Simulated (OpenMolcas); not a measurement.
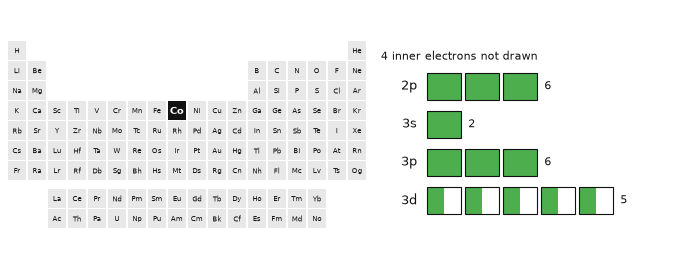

**Figure 1.** Left, the place of cobalt in the periodic table; right, the outer shells of the leading configuration of the lowest level: a box for each of the 2l + 1 orbitals, shaded by the share of the shell that is filled, with the electron count at the right.

# Multiconfigurational calculation for Co⁴⁺

Co⁴⁺, among 6 point charges of −2.2 e at 2.07 Å, trigonal antiprism (D3d), axial distortion 0.86, whose field is part of the energies. Computed at this level: state-averaged SS-CASPT2, IPEA shift 0.25, imaginary shift 0.1 hartree, closed shells 3s 3p correlated, active space 5 electrons in the shell 3d, basis ANO-RCC-VDZP, DKH2 scalar Hamiltonian, spin-orbit coupling by RASSI with atomic mean-field integrals (OpenMolcas).

### Input
```
&GATEWAY
Coord
1

Co 0.0 0.0 0.0
Basis=ANO-RCC-VDZP
Group=XYZ
NoMove
AngMom=0.0 0.0 0.0
AMFI
XField
3 Angstrom 0
0.000000 1.515690 1.409817 -2.200000
1.312626 -0.757845 1.409817 -2.200000
1.312626 0.757845 -1.409817 -2.200000
&SEWARD
&RASSCF
FileOrb=start.orb
Symmetry=1
Spin=6
nActEl=5 0 0
Inactive=3 6
Ras2=5 0
CIRoot=1 1 1
SDav=1
CIMx=300
Iter=120 100
PrWF=0.3
OrbListing=Nothing
MaxOrb=0
>>> COPY $Project.JobIph JOB001
&RASSCF
FileOrb=start.orb
Symmetry=1
Spin=4
nActEl=5 0 0
Inactive=3 6
Ras2=5 0
CIRoot=24 24 1
SDav=24
CIMx=300
Iter=120 100
PrWF=0.3
OrbListing=Nothing
MaxOrb=0
>>> COPY $Project.JobIph JOB002
&RASSCF
FileOrb=start.orb
Symmetry=1
Spin=2
nActEl=5 0 0
Inactive=3 6
Ras2=5 0
CIRoot=75 75 1
SDav=75
CIMx=300
Iter=120 100
PrWF=0.3
OrbListing=Nothing
MaxOrb=0
>>> COPY $Project.JobIph JOB003
&RASSI
NrOfJobIphs=3 1 24 75
1
1 2 3 4 5 6 7 8 9 10 11 12 13 14 15 16 17 18 19 20 21 22 23 24
1 2 3 4 5 6 7 8 9 10 11 12 13 14 15 16 17 18 19 20 21 22 23 24 25 26 27
28 29 30 31 32 33 34 35 36 37 38 39 40 41 42 43 44 45 46 47 48 49 50 51
52 53 54 55 56 57 58 59 60 61 62 63 64 65 66 67 68 69 70 71 72 73 74 75
IphNames
JOB001
JOB002
JOB003
EJob
SpinOrbit
DIPRint=1.0
SOCoupling=1000.0
Subsets=2
Property=9
'ANGMOM' 1 'ANGMOM' 2 'ANGMOM' 3 'MLTPL  1' 1 'MLTPL  1' 2 'MLTPL  1' 3
'AMFI' 1 'AMFI' 2 'AMFI' 3
SOProperty=3
'ANGMOM' 1 'ANGMOM' 2 'ANGMOM' 3
>>> COPY JOB001 $Project.JobIph
&CASPT2
Multistate=1 1
Frozen=2 3
IPEA=0.25
Imaginary=0.1
MaxIter=60
WThr=0.0 0.3 0.05
PrWF=0.5
NoMix
>>> COPY JOB002 $Project.JobIph
&CASPT2
Multistate=24 1 2 3 4 5 6 7 8 9 10 11 12 13 14 15 16 17 18 19 20 21 22
23 24
NoMult
Frozen=2 3
IPEA=0.25
Imaginary=0.1
MaxIter=60
WThr=0.0 0.3 0.05
PrWF=0.5
NoMix
>>> COPY JOB003 $Project.JobIph
&CASPT2
Multistate=75 1 2 3 4 5 6 7 8 9 10 11 12 13 14 15 16 17 18 19 20 21 22
23 24 25 26 27 28 29 30 31 32 33 34 35 36 37 38 39 40 41 42 43 44 45 46
47 48 49 50 51 52 53 54 55 56 57 58 59 60 61 62 63 64 65 66 67 68 69 70
71 72 73 74 75
NoMult
Frozen=2 3
IPEA=0.25
Imaginary=0.1
MaxIter=60
WThr=0.0 0.3 0.05
PrWF=0.5
NoMix
```

The file start.orb holds starting orbitals from an earlier step. A driver script formed the levels outside the program, from RASSI's spin-orbit matrix and the CASPT2 energies (for multi-state variants, the effective Hamiltonian), averaged over the components of each term or state. The log and the time are those of the CASPT2 step.

Hardware: 1 thread of Arm Neoverse V1, 24 GiB of memory available, shared host.

Run as:
```bash
OMP_NUM_THREADS=1 MOLCAS_MEM=1689 MOLCAS_PROJECT=a pymolcas a.inp > a.log  # once for each step of the input, in one work folder
```

### The program's output (extracts)
```
--- CASPT2 ---
Orbital specifications:
      -----------------------

      Symmetry species                           1   2
                                                ag  au
      Frozen orbitals                            2   3
      Inactive orbitals                          1   3
      Active orbitals                            5   0
      Secondary orbitals                         7  13
      Deleted orbitals                           0   0
      Number of basis functions                 15  19
Type of calculation                        SS-CASPT2
      Fock operator                              state-specific
      IPEA shift                                 0.25
      Real shift                                 0.00
      Imaginary shift                            0.10
      The input orbitals will be transformed to quasi-canonical
Reference energy:       -1401.5352708762
      E2 (Non-variational):      -0.2485140003
      Shift correction:          -0.0000462744
      E2 (Variational):          -0.2485602747
      Total energy:           -1401.7838311509
      Residual norm:              0.0000007204
      Reference weight:           0.96887
      Contributions to the CASPT2 correlation energy
      Active & Virtual Only:         -0.0452244130
      One Inactive Excited:          -0.1312528281
      Two Inactive Excited:          -0.0720367592
::    CASPT2 Root  1     Total energy:  -1401.78383115
--- CASPT2 ---
Orbital specifications:
      -----------------------

      Symmetry species                           1   2
                                                ag  au
      Frozen orbitals                            2   3
      Inactive orbitals                          1   3
      Active orbitals                            5   0
      Secondary orbitals                         7  13
      Deleted orbitals                           0   0
      Number of basis functions                 15  19
Type of calculation                        SS-CASPT2
      Fock operator                              state-specific
      IPEA shift                                 0.25
      Real shift                                 0.00
      Imaginary shift                            0.10
      The input orbitals will be transformed to quasi-canonical
Reference energy:       -1401.3474706371
      E2 (Non-variational):      -0.2594373224
      Shift correction:          -0.0000531107
      E2 (Variational):          -0.2594904330
      Total energy:           -1401.6069610701
      Residual norm:              0.0000007458
      Reference weight:           0.96671
      Contributions to the CASPT2 correlation energy
      Active & Virtual Only:         -0.0485231082
      One Inactive Excited:          -0.1391386790
      Two Inactive Excited:          -0.0717755352
Reference energy:       -1401.3462377977
      E2 (Non-variational):      -0.2592128944
      Shift correction:          -0.0000529665
      E2 (Variational):          -0.2592658609
      Total energy:           -1401.6055036586
      Residual norm:              0.0000008014
      Reference weight:           0.96673
      Contributions to the CASPT2 correlation energy
      Active & Virtual Only:         -0.0481769924
      One Inactive Excited:          -0.1400198545
      Two Inactive Excited:          -0.0710160475
::    CASPT2 Root  1     Total energy:  -1401.60696107
::    CASPT2 Root  2     Total energy:  -1401.60550366
::    CASPT2 Root  3     Total energy:  -1401.60468433
::    CASPT2 Root  4     Total energy:  -1401.60471638
::    CASPT2 Root  5     Total energy:  -1401.60256782
::    CASPT2 Root  6     Total energy:  -1401.60241876
::    CASPT2 Root  7     Total energy:  -1401.60205981
::    CASPT2 Root  8     Total energy:  -1401.60205022
::    CASPT2 Root  9     Total energy:  -1401.60063526
::    CASPT2 Root 10     Total energy:  -1401.58539997
::    CASPT2 Root 11     Total energy:  -1401.58540840
::    CASPT2 Root 12     Total energy:  -1401.58287744
::    CASPT2 Root 13     Total energy:  -1401.56771287
::    CASPT2 Root 14     Total energy:  -1401.56659721
::    CASPT2 Root 15     Total energy:  -1401.56658139
::    CASPT2 Root 16     Total energy:  -1401.56081256
::    CASPT2 Root 17     Total energy:  -1401.56075729
::    CASPT2 Root 18     Total energy:  -1401.48514958
::    CASPT2 Root 19     Total energy:  -1401.48212129
::    CASPT2 Root 20     Total energy:  -1401.48206654
::    CASPT2 Root 21     Total energy:  -1401.48154432
::    CASPT2 Root 22     Total energy:  -1401.48113153
::    CASPT2 Root 23     Total energy:  -1401.48102701
::    CASPT2 Root 24     Total energy:  -1401.48103103
--- CASPT2 ---
Orbital specifications:
      -----------------------

      Symmetry species                           1   2
                                                ag  au
      Frozen orbitals                            2   3
      Inactive orbitals                          1   3
      Active orbitals                            5   0
      Secondary orbitals                         7  13
      Deleted orbitals                           0   0
      Number of basis functions                 15  19
Type of calculation                        SS-CASPT2
      Fock operator                              state-specific
      IPEA shift                                 0.25
      Real shift                                 0.00
      Imaginary shift                            0.10
      The input orbitals will be transformed to quasi-canonical
Reference energy:       -1401.2644671919
      E2 (Non-variational):      -0.2565195669
      Shift correction:          -0.0000512512
      E2 (Variational):          -0.2565708182
      Total energy:           -1401.5210380100
      Residual norm:              0.0000005312
      Reference weight:           0.96745
      Contributions to the CASPT2 correlation energy
      Active & Virtual Only:         -0.0453422165
      One Inactive Excited:          -0.1473440975
      Two Inactive Excited:          -0.0638332529
Reference energy:       -1401.2644462321
      E2 (Non-variational):      -0.2566335418
      Shift correction:          -0.0000523367
      E2 (Variational):          -0.2566858785
      Total energy:           -1401.5211321106
      Residual norm:              0.0000007941
      Reference weight:           0.96735
      Contributions to the CASPT2 correlation energy
      Active & Virtual Only:         -0.0455602172
      One Inactive Excited:          -0.1468634569
      Two Inactive Excited:          -0.0642098677
::    CASPT2 Root  1     Total energy:  -1401.52103801
::    CASPT2 Root  2     Total energy:  -1401.52113211
::    CASPT2 Root  3     Total energy:  -1401.52119431
::    CASPT2 Root  4     Total energy:  -1401.52074945
::    CASPT2 Root  5     Total energy:  -1401.52009174
::    CASPT2 Root  6     Total energy:  -1401.51992370
::    CASPT2 Root  7     Total energy:  -1401.51889899
::    CASPT2 Root  8     Total energy:  -1401.51870765
::    CASPT2 Root  9     Total energy:  -1401.51867081
::    CASPT2 Root 10     Total energy:  -1401.52010563
::    CASPT2 Root 11     Total energy:  -1401.51810197
::    CASPT2 Root 12     Total energy:  -1401.51806460
::    CASPT2 Root 13     Total energy:  -1401.51762474
::    CASPT2 Root 14     Total energy:  -1401.50851350
::    CASPT2 Root 15     Total energy:  -1401.50852499
::    CASPT2 Root 16     Total energy:  -1401.50344920
::    CASPT2 Root 17     Total energy:  -1401.50286244
::    CASPT2 Root 18     Total energy:  -1401.50290288
::    CASPT2 Root 19     Total energy:  -1401.49433549
::    CASPT2 Root 20     Total energy:  -1401.49626574
::    CASPT2 Root 21     Total energy:  -1401.49621881
::    CASPT2 Root 22     Total energy:  -1401.49578666
::    CASPT2 Root 23     Total energy:  -1401.48842673
::    CASPT2 Root 24     Total energy:  -1401.48720671
::    CASPT2 Root 25     Total energy:  -1401.48713146
::    CASPT2 Root 26     Total energy:  -1401.47486592
::    CASPT2 Root 27     Total energy:  -1401.47479219
::    CASPT2 Root 28     Total energy:  -1401.47471598
::    CASPT2 Root 29     Total energy:  -1401.47245540
::    CASPT2 Root 30     Total energy:  -1401.47129847
```

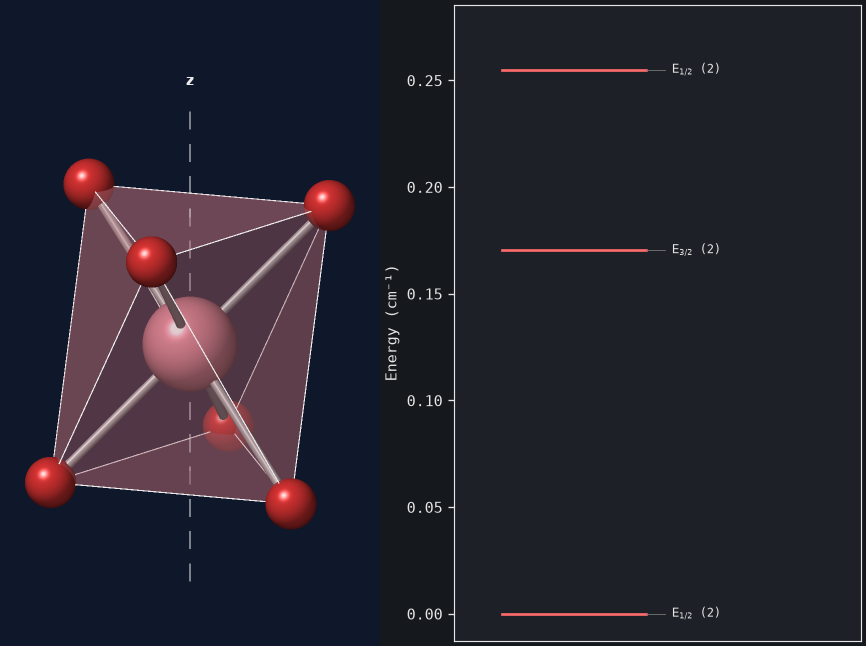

**Figure 2.** Co⁴⁺ (3d⁵) among 6 point charges of −2.2 e at 2.07 Å, arranged as: trigonal antiprism (D3d), axial distortion 0.86, with its levels. Labels give the representation in O, Td, D4 or D3 as the site allows (double group for half-integer spin) where it could be assigned and, in brackets, the degeneracy; spin-free states, where drawn, share the zero of the spin-orbit levels. The ground level is E₁/₂, a Kramers doublet, 100 % from states of spin multiplicity 6. Its principal g values are 0.00, 0.00 and 10.01, easy-axis. The next level lies at 0.17 cm⁻¹ (E₃/₂).

### Summary

| quantity | value |
| --- | --- |
| outcome | converged |
| energy of the lowest spin-free term | −1401.78383 hartree |
| energy of the lowest spin-orbit level | −1401.78409 hartree |
| CASPT2 correlation energy | −0.2486 hartree |
| largest spread among components of a term | 44.8 cm⁻¹ |
| lowest reference weight | 0.959 |
| wall time | 6.8 s |

### Notes

To bear in mind: point charges lack covalency, field too small at true ligand charges; small active space favours high spin, ground spin may be wrong.
